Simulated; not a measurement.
# Atomic motion in the optical modes of Ga₂O₃

Ga₂O₃ in the monoclinic space group C2/m. The arrows show how the atoms move in three of the vibrations at the zone centre; half a period later all arrows turn round. Modes computed with HSE06 by finite displacements in a 1 × 1 × 1 supercell, at the computed lattice constants.

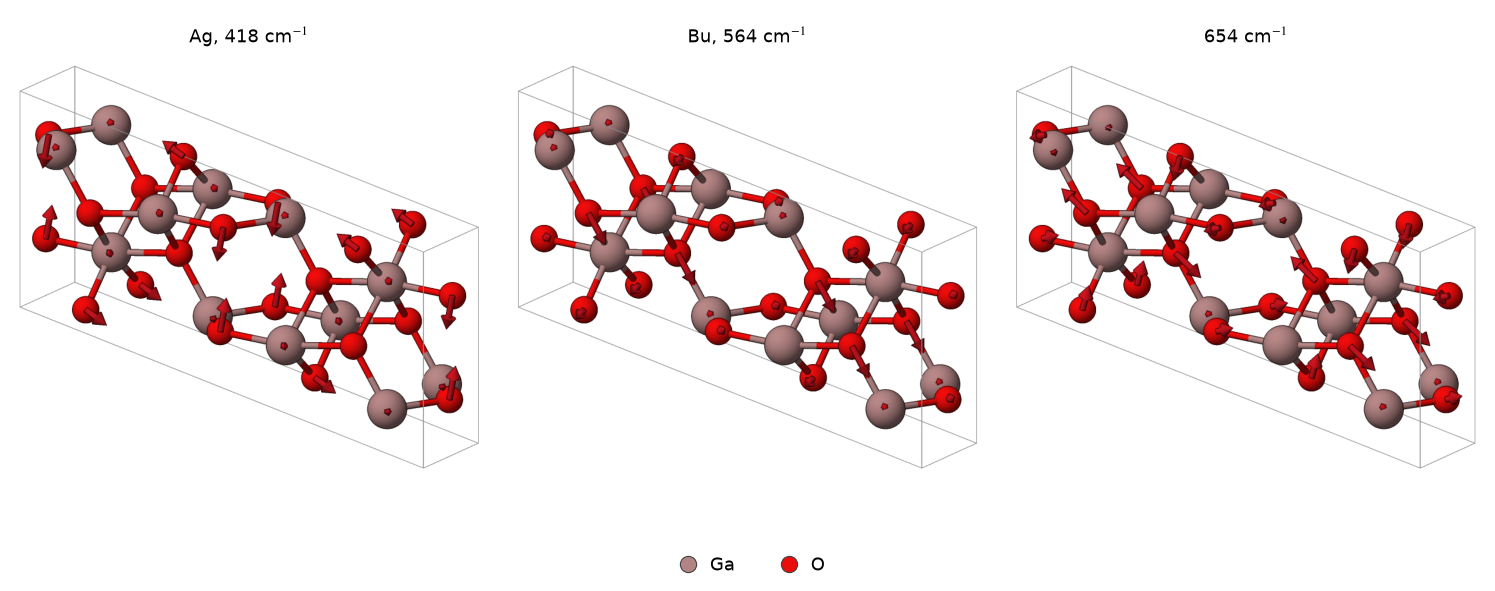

- The Ag mode at 418 cm⁻¹: O has 83 % of the kinetic energy.
- The Bu mode at 564 cm⁻¹: O has 87 % of the kinetic energy.
- The mode at 654 cm⁻¹: O has 92 % of the kinetic energy.

The run (finite-displacement phonons, HSE06, Ga2O3, 10 atoms, k-mesh 6×6×4, cutoff 420 eV, supercell 1×1×1) took 99 s on 1 × NVIDIA GB200 (shared by up to 2 runs) with 16 threads of Arm Neoverse V2, shared host.
